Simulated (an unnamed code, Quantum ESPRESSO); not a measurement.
# Lattice dynamics of BeSe (F-43m) in two programs, part 4 of 4

Aim: the phonon dispersion of BeSe (F-43m), checked by a second program.

Quantum ESPRESSO 7.5; DFT LDA, scalar-relativistic, plane waves, GBRV ultrasoft pseudopotentials.

So far. Step 9 (Zone-centre analysis): The rule moves no optical mode by more than 0.2 cm⁻¹. Step 12 (Modes along a direction of q (1 0 0)): The field moves one mode, from 523 to 583 cm⁻¹; the others stay.

The database entry behind the starting cell differs from later determinations by our own check (about 1.3 % short), so it need not match the best structure at ambient conditions.

### 14. A second program (continued)

Level of this step: DFT LDA, scalar-relativistic, plane waves, PAW (unnamed code).

Transverse modes. Lines of the infrared spectrum (strongest = 100):

```tsv
position (cm⁻¹)	label	IR intensity ((D/Å)²/amu), degenerate modes summed, relative
521	T2	100
```

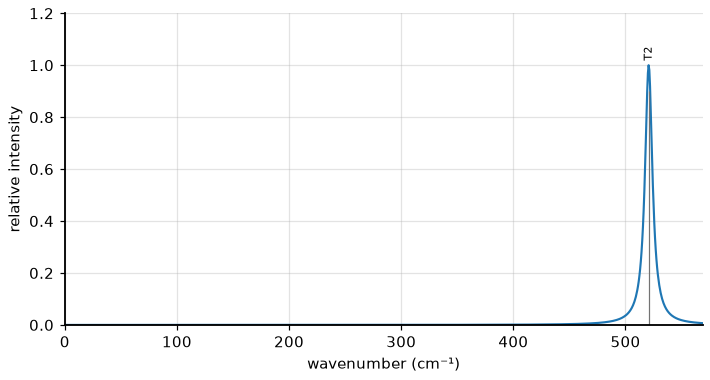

The infrared spectrum, broadened with Lorentzians of width 8 cm⁻¹; bars mark the lines.

The log warns that the force constants on this k mesh are to be taken as unconverged.

### 15. Side by side: QE GBRV and the unnamed code, PAW

Worked out from the results:

```
root-mean-square difference             : 1.65 cm⁻¹
largest difference                      : 2.67 cm⁻¹
root-mean-square difference on the path : 1.7 cm⁻¹
largest difference on the path          : 2.9 cm⁻¹
```

The 12 of 45 modes that differ most. Frequencies side by side:

```tsv
q (reciprocal lattice)	mode	QE GBRV (cm⁻¹)	unnamed code, PAW (cm⁻¹)
0 0 -0.5	4	511.2	508.8
0 0 -0.5	5	511.2	508.8
0 0.25 0.25	4	495.5	493
0 0.25 0.25	5	495.5	493
0 0.25 -0.5	4	491.7	489.2
0 0.25 -0.5	5	499.1	496.6
0 0.25 -0.25	4	502.7	500.3
0 0.25 -0.25	5	511	508.5
0 -0.5 -0.5	4	480.3	477.6
0 -0.5 -0.5	5	480.3	477.6
0.25 -0.5 -0.25	4	481.3	478.6
0.25 -0.5 -0.25	5	516.6	514.1
```

The two runs side by side. Further quantities:

```tsv
quantity	QE GBRV	unnamed code, PAW
mean ε∞	6.196	6.113
largest Born charge in size (e; the first before, the second after the charge sum rule)	1.494	1.487
```

The interpolated bands of the two lie on top of each other.

At the solved wavevectors the largest difference (acoustic modes at Γ apart) is 0.4 % of the highest mode.

### 16. Results

| Item | Value |
| --- | --- |
| space group after relaxation | F-43m |
| volume per atom | 16.4 Å³ |
| gap on the k-mesh | 2.39 eV |
| highest optical zone-centre mode (no LO-TO term) | 523.0 cm⁻¹ |
| highest mode moved by the LO-TO term | 583.2 cm⁻¹ |
| mean high-frequency dielectric constant | 6.20 |
| largest Born charge in size (third of the trace) | 1.49 e |
| mean static dielectric constant | 7.70 |
| q mesh | 4×4×4 |
| lowest mode on the q mesh (acoustic ones at the zone centre apart) | 77.0 cm⁻¹ |
| zero-point energy per atom | 62.6 meV |
| heat capacity at 300 K | 19.5 J/(mol atoms K) |
| vibrational entropy at 300 K | 21.4 J/(mol atoms K) |
| imaginary modes on the q mesh | none |
| largest difference from the unnamed code, PAW | 2.67 cm⁻¹ |

What this shows: BeSe (F-43m) is dynamically stable on the 4×4×4 mesh; its spectrum reaches 622 cm⁻¹. At the LDA level the optical modes of BeSe (F-43m) at the zone centre (no LO-TO term) lie at 523 cm⁻¹. Along the directions run, the highest mode that the macroscopic field moves lies at 583 cm⁻¹. Lattice motion raises the mean dielectric constant from 6.196 to 7.705. The Born charge of Be is 1.492 e against a formal charge of +2: moving the atom carries less polarisation than a rigid ion would, as is usual in tetrahedral, largely covalent crystals. The Lyddane-Sachs-Teller relation holds: (ωLO/ωTO)² is 1.24 and ε₀/ε∞ is 1.24. QE GBRV and the unnamed code, PAW differ by 1.6 cm⁻¹ in the root mean square and by 2.7 cm⁻¹ at most, 0.4 % of the highest mode compared (acoustic modes at Γ left out; ph.x's values are those before the sum rule); the two use different potentials, and the cell was not relaxed for the second set. These are harmonic frequencies at zero temperature: anharmonic shifts and linewidths and thermal expansion are left out. The LDA runs differ in the fit of the correlation energy, Perdew-Zunger in some and Perdew-Wang in others. The unnamed code's log warns that force constants on this k mesh are to be taken as unconverged, an error that the frequencies of both programs share.

The run (unnamed code, DFPT phonons, LDA, BeSe, 2 atoms, k-mesh 8×8×8, cutoff 420 eV, q-mesh 4×4×4) took 3.1 min on 2 threads of Arm Neoverse N1, shared host.

[Host names and launcher messages were left out of these logs when they were recorded.]

[Logs are printed without paths, hosts, clocks, repeated set-up lines and the standing remarks that a program may print on its own settings, such as how far it seeks lower states.]

[Hosts, paths, dates, database ids (printed as entryN), source tags and the programs' standing remarks are cut or masked in the printed files.]
